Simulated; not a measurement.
Single-point calculation of Al$_{2}$Cu

System: Al$_{2}$Cu (3 atoms in the cell).
Method: DFT r2SCAN, scalar-relativistic, plane waves, PAW, no spin polarisation.

The structure derives from a Materials Project entry. Figures and captions count atoms from 1; the log counts them from 0 in places.

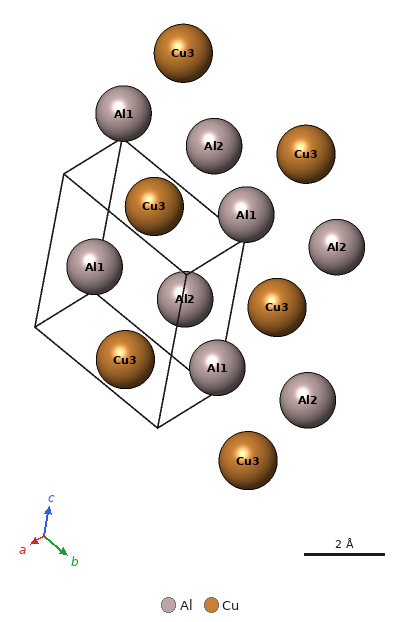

The structure as given in the input (spheres-only view of the cell of the calculation, repeated 1 × 2 × 2, seen slightly off an axis; atoms are numbered from 1 in the order of the input).

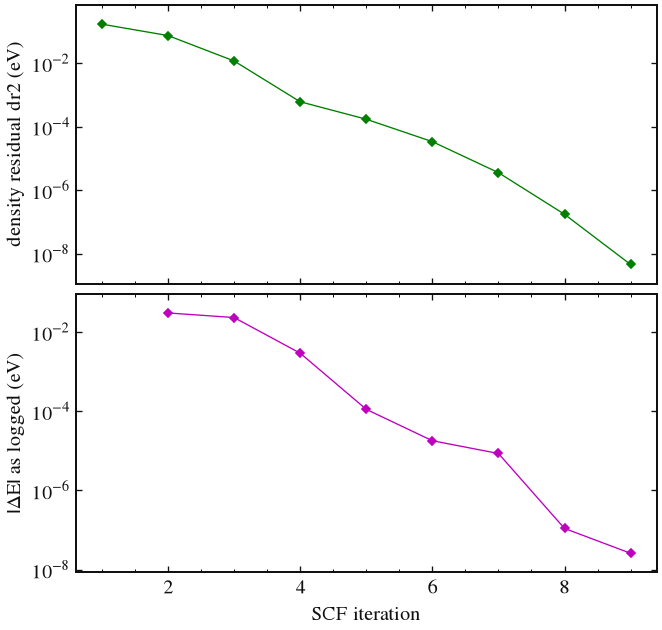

Convergence of the self-consistent field: density residual dr2 and size of the energy change against the SCF iteration. The residual falls at every step.

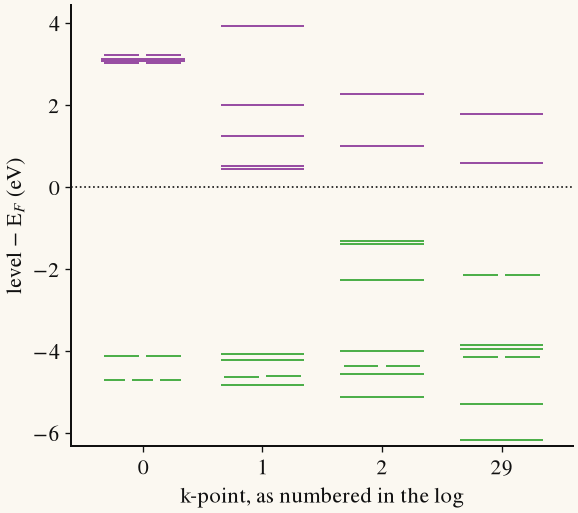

Kohn–Sham levels near the Fermi level (dotted) at the few k-points that the log prints; levels within 0.02 eV of each other stand side by side. The system is metallic on the full mesh.

The input that produced these results follows, with the program's output.

### The input
```yaml
crystal:
  lattice:
    - [-2.0303375, 2.0303375, 2.851094]
    - [2.0303375, -2.0303375, 2.851094]
    - [2.0303375, 2.0303375, -2.851094]
  atoms:
    - { symbol: Al, position: [0.75, 0.25, 0.5] }
    - { symbol: Al, position: [0.25, 0.75, 0.5] }
    - { symbol: Cu, position: [0.5, 0.5, 0.0] }
basis:
  ecutwfc: 500
kpoints:
  mp_grid: { grid: [6, 6, 6] }
hamiltonian:
  xc: r2scan
scf:
  occupations: { method: gaussian, width: 0.1 }
output:
  forces: true
  stress: true
  eigenvalues: true
```

Launched with:
```bash
dft run input.yaml --threads 1 --pin off --max-ram 2560MiB --backend cpu --events-out ev --progress --plain --runs-dir out
```

### Output
```
Engine: dft, aarch64-unknown-linux-gnu
Pseudopotentials: kind: paw
Pseudopotential: Al, paw, valence charge 3, recommended cutoff 500 eV (meta_gga), Al.paw
Pseudopotential: Cu, paw, valence charge 19, recommended cutoff 500 eV (meta_gga), Cu.paw
Functional definition: r2SCAN
  parameter k0 = 0.174
  parameter k1 = 0.065
  parameter a1 = 4.9479
  exchange = r2scan_x(k0 = k0, k1 = k1, a1 = a1)
  correlation = r2scan_c
Crystal: 3 atoms, lattice volume = 47.012 Å³
Basis set: ecut = 500 eV, 1243 PW (Γ), exchange–correlation on 120×120×120 points (64 copies of the dense FFT grid, shifted against one another)
Bands: 17, of which v1, the nominal top of the filled ones, is band 13 counted from 1 (12 counted from 0)
Symmetry: 16 space group operations
Space group: I4/mmm (ITA 139), of the structure as read, at distance tolerance 3.6e-5 Å
k-points: 30 of 216
Non-local potential: Al, projectors of the file, l = 0: 2, l = 1: 2, l = 2: 1
Non-local potential: Cu, projectors of the file, l = 0: 3, l = 1: 2, l = 2: 3, l = 3: 1
PAW form: soft (Blöchl's): semilocal exchange-correlation on the pseudo side does not see the compensation charge
PAW frozen core: Al, regenerated for the run's functional (the file was generated under x = pbe(κ = 0.804, μ = 0.2195149727645171), c = pbe(β = 0.06672455060314922))
PAW frozen core: Cu, regenerated for the run's functional (the file was generated under x = pbe(κ = 0.804, μ = 0.2195149727645171), c = pbe(β = 0.06672455060314922))
PAW one-centre angular grid: Al, 302 points (default); XC on 160 Gauss nodes
PAW one-centre angular grid: Cu, 590 points (default); XC on 160 Gauss nodes
Initial density: superposition of atomic densities (neutral atoms: chi_scale 0, normalization atom), corrected by the library's trained network
Initial wavefunctions: pseudopotential atomic-orbital guess
Functional: x = r2scan, c = r2scan; τ floored in thin density (d = 2e-4 eV/Å³)
SCF iter   1: F=—  HF=-7712.692739 eV  |F-HF|=—  |Δ(HF+E_count)|=         —  Δρ=2.23e-2  dr2=1.69e-1  dr2_τ=1.14e-2  ethr=1.77e-3  ⟨swp⟩=5.1  Hψ=2568  notcnv=0
preconditioner: auto → Kerker (q_TF=auto, 2.456 Å⁻¹)  [metal: Δε(μ)=0.079 eV  Ē_g=9.174 eV  σ=0.100 eV  W_gap=0.42  n_scr=14 (ndim 8)  ℏωp=22.3 eV  f_vac=0.001  D(μ)=1.09/eV (n_scr^D=8)]
SCF iter   2: F=—  HF=-7712.722927 eV  |F-HF|=—  |Δ(HF+E_count)|=   3.02e-2  Δρ=1.77e-2  dr2=7.39e-2  dr2_τ=8.22e-4  ethr=6.75e-4  ⟨swp⟩=2.0  Hψ=1090  notcnv=0  defer=9
SCF iter   3: F=—  HF=-7712.699820 eV  |F-HF|=—  |Δ(HF+E_count)|=   2.31e-2  Δρ=4.34e-3  dr2=1.17e-2  dr2_τ=2.82e-5  ethr=2.96e-4  ⟨swp⟩=2.0  Hψ=846  notcnv=0  defer=9
SCF iter   4: F=—  HF=-7712.696911 eV  |F-HF|=—  |Δ(HF+E_count)|=   2.91e-3  Δρ=1.43e-3  dr2=6.07e-4  dr2_τ=8.60e-6  ethr=4.66e-5  ⟨swp⟩=1.0  Hψ=750  notcnv=0  defer=9
SCF iter   5: F=—  HF=-7712.697022 eV  |F-HF|=—  |Δ(HF+E_count)|=   1.11e-4  Δρ=5.45e-4  dr2=1.71e-4  dr2_τ=8.38e-7  ethr=2.43e-6  ⟨swp⟩=2.0  Hψ=675  notcnv=0  defer=9
SCF iter   6: F=—  HF=-7712.697004 eV  |F-HF|=—  |Δ(HF+E_count)|=   1.79e-5  Δρ=2.42e-4  dr2=3.36e-5  dr2_τ=1.01e-7  ethr=6.85e-7  ⟨swp⟩=2.0  Hψ=752  notcnv=0  defer=9
SCF iter   7: F=—  HF=-7712.696995 eV  |F-HF|=—  |Δ(HF+E_count)|=   8.52e-6  Δρ=7.63e-5  dr2=3.55e-6  dr2_τ=9.86e-9  ethr=1.34e-7  ⟨swp⟩=1.0  Hψ=502  notcnv=0  defer=9
SCF iter   8: F=—  HF=-7712.696995 eV  |F-HF|=—  |Δ(HF+E_count)|=   1.09e-7  Δρ=1.50e-5  dr2=1.73e-7  dr2_τ=6.43e-10  ethr=1.42e-8  ⟨swp⟩=2.1  Hψ=700  notcnv=0  defer=9
SCF iter   9: F=-7712.696995 eV  HF=-7712.696995 eV  |F-HF|=2.14e-9  |Δ(HF+E_count)|=   2.57e-8  Δρ=2.81e-6  dr2=4.53e-9  dr2_τ=3.86e-11  ethr=4.00e-10  ⟨swp⟩=5.0  Hψ=1799  notcnv=0
SCF 1 converged in 9 iterations: F = -7712.696995 eV  dr2 = 4.53e-9
  greatest PAW one-centre occupation: 1.000 electrons in one spin orbital (limit 2), on the Cu atom at site 2 (counted from 0), in its partial waves of l = 0
SCF converged after 9 iterations
Free energy (F): -7712.696995 eV
Harris-Foulkes:  -7712.696995 eV  (|F-HF|=2.14e-9)
Internal energy: -7712.691539 eV  (E = F + TS)
E sigma→0 (E₀):  -7712.694267 eV
Entropy (-TS):   -0.005456 eV (-1.819 meV/atom)
Fermi energy:    9.325543 eV
--- Per-component energies (eV) ---
  E_band       = -517.413177
  E_kinetic    = 346.594291
  E_local      = -5892.465538  (includes V_loc(G=0)·N_el)
  E_nonlocal   = 404.355179
  E_hartree    = 2642.242595
  E_xc         = -158.917587
  E_vxc        = -190.153826  (∫ρ·V_xc dr)
  E_paw        = -2615.917467  (= ΣΔE_a)
  E_vpaw       = -482.370493  (= ΣTr[D̂ρ^β])
  E_aug_tail   = 0.000147  (compensation charges beyond the density's cutoff)
  E_vtau       = 12.147839  (kinetic-family band-sum trace: ∫τ·v_τ [+ j·A + Jᵃ·Aᵃ] dr)
  E_ewald      = -2438.161835
  E_core_change = -0.421324  (= ΣΔE_core)
  E_smearing   = -0.005456  (= −TS)
  E_closure    = -0.000000  (closes the sum)
  Σ components = -7712.696995   (vs F -7712.696995, Δ=0.00e0)
--- Forces (eV/Å), atoms counted from 1 ---
  atom   1  Al     0.00000000    -0.00000000     0.00000000
  atom   2  Al     0.00000000     0.00000000     0.00000000
  atom   3  Cu     0.00000000    -0.00000000    -0.00000000
  max |Σ_I F_I| component: 1.04e-17 eV/Å
--- Stress (GPa, compression-positive) ---
        0.206900      -0.000000       0.000000
       -0.000000       0.206900      -0.000000
        0.000000       0.000000       0.263605
  P = ⅓ Tr σ = 0.2258 GPa (2.258 kbar)
--- Band table (eV; the first three rows and the last of 30) ---
  k-point 0: bands = ["-108.4208", "-64.2102", "-64.2102", "-64.2069", "-1.4789", "4.6165", "4.6226", "4.6226", "5.1901", "5.2034", "12.3484", "12.3484", "12.4054", "12.4568", "12.5391", "12.5391", "14.5185"]
  k-point 1: bands = ["-108.4208", "-64.2103", "-64.2102", "-64.2069", "-0.9534", "4.4817", "4.6986", "4.7067", "5.0965", "5.2436", "9.7651", "9.8253", "10.5561", "11.3124", "13.2488", "15.7164", "15.8231"]
  k-point 2: bands = ["-108.4208", "-64.2103", "-64.2103", "-64.2069", "0.5937", "4.1956", "4.7654", "4.9490", "4.9606", "5.3304", "7.0506", "7.9417", "7.9967", "10.3160", "11.5830", "18.2612", "18.4575"]
  k-point 29: bands = ["-108.4208", "-64.2103", "-64.2103", "-64.2070", "2.9670", "3.1566", "4.0239", "5.1782", "5.1782", "5.3698", "5.4737", "7.1667", "7.1667", "9.9195", "11.1043", "18.8392", "20.8731"]
```

### Key numbers

| quantity | value |
| --- | --- |
| outcome | converged |
| space group (tolerance 0.01 Å) | I4/mmm (139) |
| electrons treated | 25 |
| free energy | −7712.6970 eV |
| Fermi energy | 9.326 eV |
| gap on the k-point mesh | none (metallic) |
| pressure | 0.23 GPa |
| largest force (length of the vector) | under 0.001 eV/Å |
| hardware | 1 thread of Arm Neoverse V1, 24 GiB of memory available, shared host |
| wall time | 5.1 s |
| peak memory | 0.42 GiB |
